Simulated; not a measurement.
# Heat capacity of Na from its phonons

Sodium (Na, space group Im3̄m, No. 229), a = 4.170 Å. The phonons behind the curve were computed with PBEsol by density-functional perturbation theory on 4 × 4 × 4 wavevectors (a plane-wave cutoff of 420 eV and 16 × 16 × 16 k-points), at the computed lattice constants.

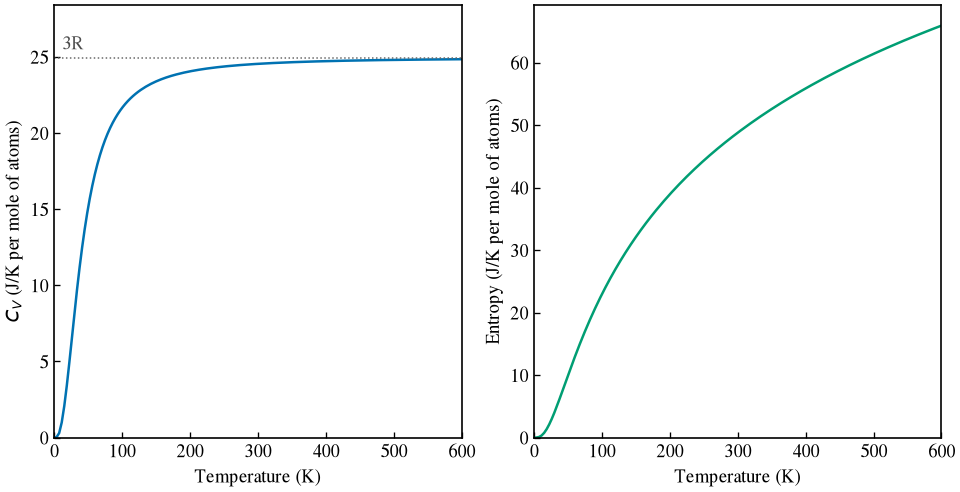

At 300 K the heat capacity is 24.5 J/K per mole of atoms, 98 % of the classical 3R = 24.9. Half of 3R is reached at 41 K and 90 % at 117 K. The highest phonon frequency is 131 cm⁻¹, which corresponds to 189 K: far below that temperature the stiffest modes are hardly excited. The vibrational entropy at 300 K is 48.8 J/K per mole of atoms. The calculation is harmonic and at constant volume, so a measured heat capacity at constant pressure lies somewhat higher at high temperature.

Run time: 72 s on 4 threads of Arm Neoverse V2, shared host (DFPT phonons, PBEsol, Na, 1 atom, k-mesh 16×16×16, cutoff 420 eV, q-mesh 4×4×4).
